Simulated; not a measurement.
# Magnetic state of CoCu2GeS4 from several starts

Wanted: the moments of CoCu2GeS4 and the energy of each order that was tried.

Program: an electronic-structure code. Level of theory: PBEsol; plane-wave spin-polarised DFT, collinear, default PAW files, self-consistent single point. Results are calculated unless marked as measured.

## Step 1: Starting point

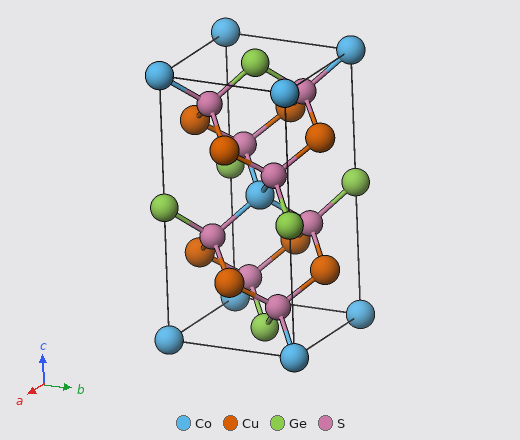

Start, viewed slightly off an axis; cobalt blue, copper orange, germanium green, sulfur pink. This picture shows the conventional cell, with its axes. Bonds to atoms that aren't drawn are left out. Some periodic images of atoms are drawn too.

## Step 2: Run 1 (ferro +++)

The first start has every moment pointing the same way.

input.yaml

```yaml
crystal:
  lattice:
    - [-2.64785, 2.64785, 5.23545]
    - [2.64785, -2.64785, 5.23545]
    - [2.64785, 2.64785, -5.23545]
  atoms:
    - { symbol: Co, position: [0.0, 0.0, 0.0], spin: 3.0 }
    - { symbol: Cu, position: [0.75, 0.25, 0.5], spin: 1.0 }
    - { symbol: Cu, position: [0.25, 0.75, 0.5], spin: 1.0 }
    - { symbol: Ge, position: [0.5, 0.5, 0.0] }
    - { symbol: S, position: [0.387, 0.387, 0.51] }
    - { symbol: S, position: [0.613, 0.123, 0.0] }
    - { symbol: S, position: [0.877, 0.877, 0.49] }
    - { symbol: S, position: [0.123, 0.613, 0.0] }
magnetization:
  spin_polarized: true
kpoints:
  mp_grid: { grid: [6, 6, 6] }
hamiltonian:
  xc: pbesol
scf:
  occupations: { method: fermi_dirac, width: 0.1 }
  lower_state_search: "off"
checkpoint:
  write: ground.run
  compress: false
  write_wavefunctions: false
  write_every: 100000
```

Launch:

```console
$ dft run input.yaml --threads 4 --pin off --max-ram 8192MiB --backend cpu --events-out ev --progress --plain --runs-dir out
```

Numbers of over 12 decimals in the logs are rounded to 6 here.

Output:

```text
Engine: dft, aarch64-unknown-linux-gnu
Pseudopotentials: kind: paw
Pseudopotential: Co, paw, valence charge 17, recommended cutoff 420 eV (normal), Co.paw
Pseudopotential: Cu, paw, valence charge 19, recommended cutoff 420 eV (normal), Cu.paw
Pseudopotential: Ge, paw, valence charge 14, recommended cutoff 420 eV (normal), Ge.paw
Pseudopotential: S, paw, valence charge 6, recommended cutoff 420 eV (normal), S.paw
Functional definition: PBEsol
  exchange = pbesol_x
  correlation = pbesol_c
Crystal: 8 atoms, lattice volume = 146.825 Å³
Basis set: ecut = 420 eV, 2897 PW (Γ)
Bands: 59, of which v1, the nominal top of the filled ones, is band 47 counted from 1 (46 counted from 0)
Symmetry: 8 space group operations
Space group: I-42m (ITA 121), of the structure as read, at distance tolerance 5.3e-5 Å
Magnetic group: BNS 121.327 (UNI 987), of the structure as read, at distance tolerance 5.3e-5 Å
k-points: 30 of 216 (time reversal used)
Non-local potential: Co, projectors of the file, l = 0: 3, l = 1: 2, l = 2: 3, l = 3: 1
Non-local potential: Cu, projectors of the file, l = 0: 3, l = 1: 2, l = 2: 3, l = 3: 1
Non-local potential: Ge, projectors of the file, l = 0: 2, l = 1: 2, l = 2: 3, l = 3: 1
Non-local potential: S, projectors of the file, l = 0: 2, l = 1: 2, l = 2: 2
PAW form: soft (Blöchl's): semilocal exchange-correlation on the pseudo side does not see the compensation charge
PAW frozen core: Co, regenerated for the run's functional, and the local potential with it (the file was generated under x = pbe(κ = 0.804, μ = 0.219515), c = pbe(β = 0.066725))
PAW frozen core: Cu, regenerated for the run's functional, and the local potential with it (the file was generated under x = pbe(κ = 0.804, μ = 0.219515), c = pbe(β = 0.066725))
PAW frozen core: Ge, regenerated for the run's functional, and the local potential with it (the file was generated under x = pbe(κ = 0.804, μ = 0.219515), c = pbe(β = 0.066725))
PAW frozen core: S, regenerated for the run's functional, and the local potential with it (the file was generated under x = pbe(κ = 0.804, μ = 0.219515), c = pbe(β = 0.066725))
PAW one-centre angular grid: Co, 590 points (default); XC on 64 Gauss nodes
PAW one-centre angular grid: Cu, 590 points (default); XC on 64 Gauss nodes
PAW one-centre angular grid: Ge, 590 points (default); XC on 64 Gauss nodes
PAW one-centre angular grid: S, 110 points (default); XC on 64 Gauss nodes
Initial density: superposition of atomic densities (chi_scale 0.1, normalization cell)
Starting moments: Σ|m| = 5 μB on 3 of 8 sites
Initial wavefunctions: pseudopotential atomic-orbital guess
Functional: x = pbesol(κ = 0.804, μ = 0.123457), c = pbesol(β = 0.046)
SCF iter   1: F=—  HF=-26073.513157 eV  |F-HF|=—  |Δ(HF+E_count)|=         —  Δρ=2.37e-1 (↑1.16e-1 ↓2.37e-1)  dr2=1.42e2  dr2_m=1.25e1  M=2.710 μB ∫|m|=2.963 μB  β_m=0.30  ethr=3.10e-3  ⟨swp⟩=6.8  Hψ=13543  notcnv=0
preconditioner: auto → Kerker (q_TF=auto, 2.528 Å⁻¹)  [metal: Δε(μ)=0.007 eV  Ē_g=11.604 eV  σ=0.100 eV  W_gap=0.02  n_scr=36 (ndim 8)  ℏωp=25.5 eV  f_vac=0.000  D(μ)=6.27/eV (n_scr^D=60)]
spin=Collinear: Kerker preconditioning applied to the charge; magnetization (m = ρ↑ − ρ↓) channel mixes plain (no charge-response kernel on spin).
SCF iter   2: F=—  HF=-26076.823589 eV  |F-HF|=—  |Δ(HF+E_count)|=    3.31e0  Δρ=2.24e-1 (↑9.73e-2 ↓2.24e-1)  dr2=1.10e2  dr2_m=7.33e0  M=4.051 μB ∫|m|=4.102 μB  β_m=0.30  ethr=3.10e-3  ⟨swp⟩=4.0  Hψ=9957  notcnv=0  defer=146
SCF iter   3: F=—  HF=-26066.535502 eV  |F-HF|=—  |Δ(HF+E_count)|=    1.03e1  Δρ=6.28e-2 (↑1.82e-2 ↓6.28e-2)  dr2=3.18e0  dr2_m=1.71e0  M=2.941 μB ∫|m|=2.966 μB  β_m=0.30  ethr=3.10e-3  ⟨swp⟩=3.1  Hψ=8510  notcnv=0  defer=89
SCF iter   4: F=—  HF=-26065.975671 eV  |F-HF|=—  |Δ(HF+E_count)|=   5.60e-1  Δρ=3.03e-2 (↑2.35e-2 ↓3.03e-2)  dr2=7.75e-1  dr2_m=7.59e-1  M=2.903 μB ∫|m|=2.943 μB  β_m=0.30  ethr=3.10e-3  ⟨swp⟩=2.0  Hψ=5647  notcnv=0  defer=207
SCF iter   5: F=—  HF=-26066.047246 eV  |F-HF|=—  |Δ(HF+E_count)|=   7.16e-2  Δρ=2.93e-2 (↑2.93e-2 ↓2.13e-2)  dr2=1.49e0  dr2_m=4.80e-1  M=2.727 μB ∫|m|=2.772 μB  β_m=0.30  ethr=8.34e-4  ⟨swp⟩=2.9  Hψ=7546  notcnv=0  defer=207
SCF iter   6: F=—  HF=-26065.975604 eV  |F-HF|=—  |Δ(HF+E_count)|=   7.16e-2  Δρ=2.79e-2 (↑8.11e-3 ↓2.79e-2)  dr2=7.03e-1  dr2_m=3.89e-1  M=2.947 μB ∫|m|=2.981 μB  β_m=0.30  ethr=8.34e-4  ⟨swp⟩=2.0  Hψ=5161  notcnv=0  defer=207
SCF iter   7: F=—  HF=-26065.979392 eV  |F-HF|=—  |Δ(HF+E_count)|=   3.79e-3  Δρ=1.73e-2 (↑7.13e-3 ↓1.73e-2)  dr2=2.28e-1  dr2_m=1.86e-1  M=2.915 μB ∫|m|=2.943 μB  β_m=0.30  ethr=7.56e-4  ⟨swp⟩=2.0  Hψ=4336  notcnv=0  defer=202
Mixer restart at iter 7: flushing history
spin-set hold released at iteration 7 (site moments contracting): the magnetisation degrees of freedom join the quasi-Newton model from the next iteration; the mixer history was flushed
SCF iter   8: F=—  HF=-26065.987411 eV  |F-HF|=—  |Δ(HF+E_count)|=   8.02e-3  Δρ=9.81e-3 (↑9.24e-3 ↓9.81e-3)  dr2=7.82e-2  dr2_m=9.33e-2  M=2.815 μB ∫|m|=2.839 μB  β_m=0.37  ethr=2.46e-4  ⟨swp⟩=2.0  Hψ=4580  notcnv=0  defer=202
SCF iter   9: F=—  HF=-26066.009130 eV  |F-HF|=—  |Δ(HF+E_count)|=   2.17e-2  Δρ=1.45e-2 (↑4.15e-3 ↓1.45e-2)  dr2=3.26e-1  dr2_m=7.65e-2  M=2.922 μB ∫|m|=2.947 μB  β_m=0.20  ethr=8.41e-5  ⟨swp⟩=2.0  Hψ=6948  notcnv=0  defer=205
SCF iter  10: F=—  HF=-26065.997891 eV  |F-HF|=—  |Δ(HF+E_count)|=   1.12e-2  Δρ=4.04e-3 (↑3.15e-3 ↓4.04e-3)  dr2=6.11e-3  dr2_m=1.61e-2  M=2.839 μB ∫|m|=2.859 μB  β_m=0.32  ethr=8.41e-5  ⟨swp⟩=2.0  Hψ=4387  notcnv=0  defer=205
SCF iter  11: F=—  HF=-26066.004020 eV  |F-HF|=—  |Δ(HF+E_count)|=   6.13e-3  Δρ=1.90e-3 (↑1.10e-3 ↓1.90e-3)  dr2=6.35e-3  dr2_m=8.73e-4  M=2.814 μB ∫|m|=2.832 μB  β_m=0.62  ethr=6.57e-6  ⟨swp⟩=2.0  Hψ=5971  notcnv=0  defer=205
SCF iter  12: F=—  HF=-26066.004397 eV  |F-HF|=—  |Δ(HF+E_count)|=   3.77e-4  Δρ=5.41e-4 (↑1.67e-4 ↓5.41e-4)  dr2=5.48e-4  dr2_m=7.37e-5  M=2.817 μB ∫|m|=2.834 μB  β_m=0.62  ethr=6.57e-6  ⟨swp⟩=1.0  Hψ=3471  notcnv=0  defer=205
SCF iter  13: F=—  HF=-26066.004420 eV  |F-HF|=—  |Δ(HF+E_count)|=   2.34e-5  Δρ=3.72e-4 (↑1.99e-4 ↓3.72e-4)  dr2=3.53e-4  dr2_m=2.96e-5  M=2.823 μB ∫|m|=2.839 μB  β_m=0.81  ethr=5.89e-7  ⟨swp⟩=2.0  Hψ=3746  notcnv=0  defer=205
SCF iter  14: F=—  HF=-26066.004468 eV  |F-HF|=—  |Δ(HF+E_count)|=   4.79e-5  Δρ=3.61e-4 (↑1.79e-4 ↓3.61e-4)  dr2=3.35e-4  dr2_m=1.95e-5  M=2.824 μB ∫|m|=2.840 μB  β_m=0.67  ethr=3.79e-7  ⟨swp⟩=1.0  Hψ=3333  notcnv=0  defer=205
SCF iter  15: F=—  HF=-26066.004450 eV  |F-HF|=—  |Δ(HF+E_count)|=   1.82e-5  Δρ=4.41e-5 (↑1.65e-5 ↓4.41e-5)  dr2=4.26e-6  dr2_m=6.93e-7  M=2.821 μB ∫|m|=2.837 μB  β_m=0.81  ethr=3.60e-7  ⟨swp⟩=1.3  Hψ=3357  notcnv=0  defer=205
SCF iter  16: F=—  HF=-26066.004500 eV  |F-HF|=—  |Δ(HF+E_count)|=   5.02e-5  Δρ=3.14e-5 (↑1.38e-5 ↓3.14e-5)  dr2=2.14e-6  dr2_m=2.39e-7  M=2.821 μB ∫|m|=2.837 μB  β_m=0.74  ethr=4.58e-9  ⟨swp⟩=2.0  Hψ=5413  notcnv=0  defer=204
SCF iter  17: F=—  HF=-26066.004500 eV  |F-HF|=—  |Δ(HF+E_count)|=   7.45e-8  Δρ=1.35e-5 (↑5.14e-6 ↓1.35e-5)  dr2=4.44e-7  dr2_m=4.40e-8  M=2.821 μB ∫|m|=2.837 μB  β_m=0.71  ethr=2.30e-9  ⟨swp⟩=2.0  Hψ=5309  notcnv=0  defer=204
SCF iter  18: F=-26066.004500 eV  HF=-26066.004500 eV  |F-HF|=4.13e-8  |Δ(HF+E_count)|=   2.07e-8  Δρ=3.68e-6 (↑2.99e-6 ↓3.68e-6)  dr2=6.72e-8  dr2_m=5.57e-10  M=2.821 μB ∫|m|=2.837 μB  ethr=1.08e-10  ⟨swp⟩=1.0  Hψ=9189  notcnv=0
SCF 1 converged in 18 iterations: F = -26066.004500 eV  dr2 = 6.72e-8
  greatest PAW one-centre occupation: 1.003 electrons in one spin orbital (limit 2), on the Co atom at site 0 (counted from 0), in its partial waves of l = 1
SCF converged after 18 iterations
Magnetization: 2.8210 μB (47.9105 up, 45.0895 down)
Absolute magnetization: 2.8364 μB (∫|ρ↑−ρ↓|, with the PAW one-centre terms)
Spin contamination: 0.0542 ħ² per cell (⟨S²⟩ above its minimum at these occupations)
Per-site moments (μB) at R_I (Å): [(2.069947, 0.972446), (0.087586, 0.925470), (0.087586, 0.925470), (0.00343852, 0.947592), (0.065612, 0.925470), (0.065612, 0.925470), (0.065612, 0.925470), (0.065612, 0.925470)]
Free energy (F): -26066.004500 eV
Harris-Foulkes:  -26066.004500 eV  (|F-HF|=4.13e-8)
Internal energy: -26065.908407 eV  (E = F + TS)
E sigma→0 (E₀):  -26065.956453 eV
Entropy (-TS):   -0.096093 eV (-12.012 meV/atom)
Fermi energy:    8.563058 eV
--- Per-component energies (eV) ---
  E_band       = -1560.901569
  E_kinetic    = 1584.300396
  E_local      = -18239.077497  (includes V_loc(G=0)·N_el)
  E_nonlocal   = 1790.098740
  E_hartree    = 7940.807580
  E_xc         = -790.017647
  E_vxc        = -842.746747  (∫ρ·V_xc dr)
  E_paw        = -9060.875453  (= ΣΔE_a)
  E_vpaw       = -1735.119039  (= ΣTr[D̂ρ^β])
  E_aug_tail   = 0.000845  (compensation charges beyond the density's cutoff)
  E_ewald      = -9292.911929
  E_core_change = 1.766557  (= ΣΔE_core)
  E_smearing   = -0.096093  (= −TS)
  E_closure    = -0.000000  (closes the sum)
  Σ components = -26066.004500   (vs F -26066.004500, Δ=0.00e0)
```

It took 21 s on 4 threads of Arm Neoverse V2, shared host; peak memory 0.74 GiB; 81 s of CPU time.

Site moment by atom:

| atom | site moment (μB) |
| --- | --- |
| Co1 | 2.07 |
| Cu2 | 0.09 |
| Cu3 | 0.09 |
| Ge4 | 0.00 |
| S5 | 0.07 |
| S6 | 0.07 |
| S7 | 0.07 |
| S8 | 0.07 |

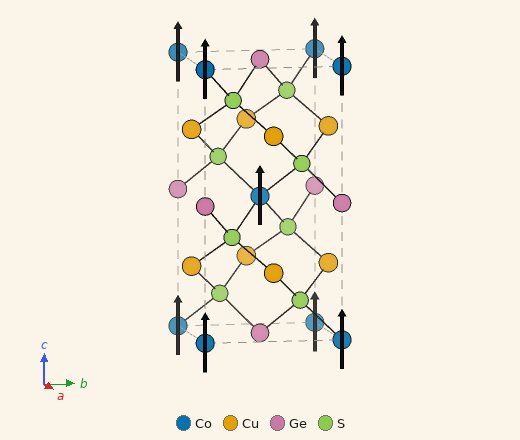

Site moment as arrows, the longest 2.07 μB. Up and down stand for the sign. Arrows give size and sign along the axis of quantisation, drawn up and down the page. Bonds to atoms that aren't drawn are left out. Some periodic images of atoms are drawn too.

The run ends ferromagnetic, with moments up to 2.07 μB; some typed moments fell under 0.15 μB.

## Step 3: Order 2, typed as ferri +−−

Opposed moments come next; the k mesh has the same density, so that energies compare.

Edit input.yaml of step 2 so:

```diff
@@ -7,4 +7,4 @@
     - { symbol: Co, position: [0.0, 0.0, 0.0], spin: 3.0 }
-    - { symbol: Cu, position: [0.75, 0.25, 0.5], spin: 1.0 }
-    - { symbol: Cu, position: [0.25, 0.75, 0.5], spin: 1.0 }
+    - { symbol: Cu, position: [0.75, 0.25, 0.5], spin: -1.0 }
+    - { symbol: Cu, position: [0.25, 0.75, 0.5], spin: -1.0 }
     - { symbol: Ge, position: [0.5, 0.5, 0.0] }
```

Output:

```text
[...]
Crystal: 8 atoms, lattice volume = 146.825 Å³
Basis set: ecut = 420 eV, 2897 PW (Γ)
Bands: 59, of which v1, the nominal top of the filled ones, is band 47 counted from 1 (46 counted from 0)
Symmetry: 8 space group operations
[...]
k-points: 30 of 216 (time reversal used)
[...]
Starting moments: Σ|m| = 5 μB on 3 of 8 sites
[...]
SCF iter   1: F=—  HF=-26073.457438 eV  |F-HF|=—  |Δ(HF+E_count)|=         —  Δρ=2.25e-1 (↑1.45e-1 ↓2.25e-1)  dr2=1.46e2  dr2_m=1.29e1  M=-2.312 μB ∫|m|=2.927 μB  β_m=0.30  ethr=3.10e-3  ⟨swp⟩=5.9  Hψ=13103  notcnv=0  defer=53
[...]
SCF iter  18: F=-26066.004500 eV  HF=-26066.004500 eV  |F-HF|=3.52e-8  |Δ(HF+E_count)|=   5.16e-8  Δρ=3.80e-6 (↑2.21e-6 ↓3.80e-6)  dr2=6.25e-8  dr2_m=3.78e-9  M=2.821 μB ∫|m|=2.837 μB  ethr=1.08e-10  ⟨swp⟩=2.8  Hψ=6977  notcnv=0
SCF 1 converged in 18 iterations: F = -26066.004500 eV  dr2 = 6.25e-8
[...]
SCF converged after 18 iterations
Magnetization: 2.8210 μB (47.9105 up, 45.0895 down)
Absolute magnetization: 2.8364 μB (∫|ρ↑−ρ↓|, with the PAW one-centre terms)
[...]
Per-site moments (μB) at R_I (Å): [(2.069928, 0.972446), (0.087588, 0.925470), (0.087588, 0.925470), (0.0034376, 0.947592), (0.065617, 0.925470), (0.065617, 0.925470), (0.065617, 0.925470), (0.065617, 0.925470)]
Free energy (F): -26066.004500 eV
[...]
Internal energy: -26065.908406 eV  (E = F + TS)
E sigma→0 (E₀):  -26065.956453 eV
Entropy (-TS):   -0.096094 eV (-12.012 meV/atom)
Fermi energy:    8.563024 eV
[...]
```

The job ended after 20 s (4 threads; peak memory 0.74 GiB).

Site moment by atom:

| atom | site moment (μB) |
| --- | --- |
| Co1 | 2.07 |
| Cu2 | 0.09 |
| Cu3 | 0.09 |
| Ge4 | 0.00 |
| S5 | 0.07 |
| S6 | 0.07 |
| S7 | 0.07 |
| S8 | 0.07 |

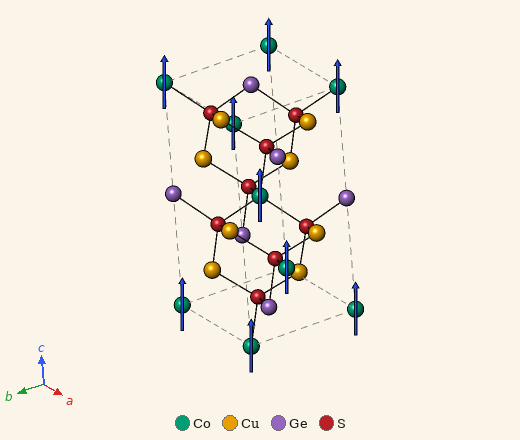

Site moment as arrows, the longest 2.07 μB. Up and down stand for the sign. Arrows give size and sign along the axis of quantisation, drawn up and down the page. Bonds to atoms that aren't drawn are left out. Some periodic images of atoms are drawn too.

The run ends ferromagnetic, with moments up to 2.07 μB; some typed moments fell under 0.15 μB.

## Step 4: Start 3: antiferro q=(0,0,1/2) +−+−−+

Wavevectors q are in fractions of the reciprocal vectors of the first cell as typed.

This order needs a doubled cell of 16 atoms.

input.yaml

```yaml
crystal:
  lattice:
    - [-2.64785, 2.64785, 5.23545]
    - [2.64785, -2.64785, 5.23545]
    - [5.2957, 5.2957, -10.4709]
  atoms:
    - { symbol: Co, position: [0.0, 0.0, 0.0], spin: 3.0 }
    - { symbol: Co, position: [0.0, 0.0, 0.5], spin: -3.0 }
    - { symbol: Cu, position: [0.75, 0.25, 0.25], spin: 1.0 }
    - { symbol: Cu, position: [0.75, 0.25, 0.75], spin: -1.0 }
    - { symbol: Cu, position: [0.25, 0.75, 0.25], spin: -1.0 }
    - { symbol: Cu, position: [0.25, 0.75, 0.75], spin: 1.0 }
    - { symbol: Ge, position: [0.5, 0.5, 0.0] }
    - { symbol: Ge, position: [0.5, 0.5, 0.5] }
    - { symbol: S, position: [0.387, 0.387, 0.255] }
    - { symbol: S, position: [0.387, 0.387, 0.755] }
    - { symbol: S, position: [0.613, 0.123, 0.0] }
    - { symbol: S, position: [0.613, 0.123, 0.5] }
    - { symbol: S, position: [0.877, 0.877, 0.245] }
    - { symbol: S, position: [0.877, 0.877, 0.745] }
    - { symbol: S, position: [0.123, 0.613, 0.0] }
    - { symbol: S, position: [0.123, 0.613, 0.5] }
magnetization:
  spin_polarized: true
kpoints:
  mp_grid: { grid: [6, 6, 3] }
hamiltonian:
  xc: pbesol
scf:
  occupations: { method: fermi_dirac, width: 0.1 }
  lower_state_search: "off"
checkpoint:
  write: ground.run
  compress: false
  write_wavefunctions: false
  write_every: 100000
```

Output:

```text
[...]
Crystal: 16 atoms, lattice volume = 293.651 Å³
Basis set: ecut = 420 eV, 5761 PW (Γ)
Bands: 118, of which v1, the nominal top of the filled ones, is band 93 counted from 1 (92 counted from 0)
Symmetry: 2 space group operations
[...]
k-points: 40 of 108 (time reversal used)
[...]
Starting moments: Σ|m| = 10 μB on 6 of 16 sites
[...]
Free energy (F): -52132.034019 eV
[...]
Internal energy: -52131.872795 eV  (E = F + TS)
E sigma→0 (E₀):  -52131.953407 eV
Entropy (-TS):   -0.161224 eV (-10.077 meV/atom)
Fermi energy:    8.569872 eV
[...]
[key lines of the parts left out:]
SCF converged after 20 iterations
Magnetization: 0.0000 μB (93.0000 up, 93.0000 down)
```

Run time: 77 s. Hardware: 4 threads; peak memory 2 GiB.

Site moment by atom:

| atom | site moment (μB) |
| --- | --- |
| Co1 | 2.06 |
| Co2 | -2.06 |
| Cu3 | 0.00 |
| Cu4 | 0.00 |
| Cu5 | 0.00 |
| Cu6 | 0.00 |
| Ge7 | 0.00 |
| Ge8 | 0.00 |
| S9 | 0.06 |
| S10 | -0.06 |
| S11 | 0.04 |
| S12 | -0.04 |
| S13 | -0.06 |
| S14 | 0.06 |
| S15 | 0.04 |
| S16 | -0.04 |

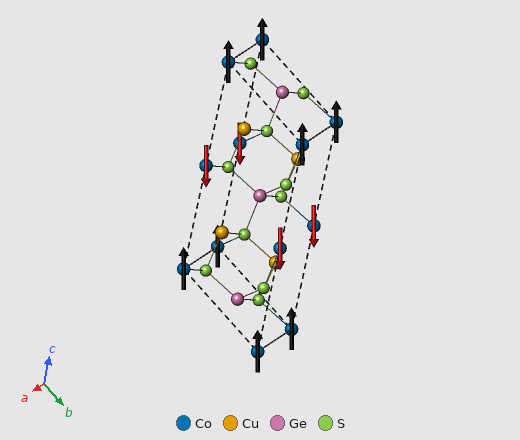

Site moment as arrows, the longest 2.06 μB. Up and down stand for the sign. Arrows give size and sign along the axis of quantisation, drawn up and down the page. The two directions have two colours. Bonds to atoms that aren't drawn are left out. Some periodic images of atoms are drawn too.

The run ends antiferromagnetic, with moments up to 2.06 μB; some typed moments fell under 0.15 μB, 1.56 meV an atom below the first run in free energy.

(Part 1 of 2 ends here.)

[Logs and program files are shortened in this print: banners, set-up blocks, solver, clock and traceback lines can be left out without a mark of their own.]

[Logs are printed without paths, hosts, clocks, repeated set-up lines and the standing remarks that a program may print on its own settings, such as how far it seeks lower states.]

[Hosts, paths, dates, database ids (printed as entryN), source tags and the programs' standing remarks are cut or masked in the printed files.]

[Where a cell is said to come from a database of computed structures, the database is the Materials Project.]
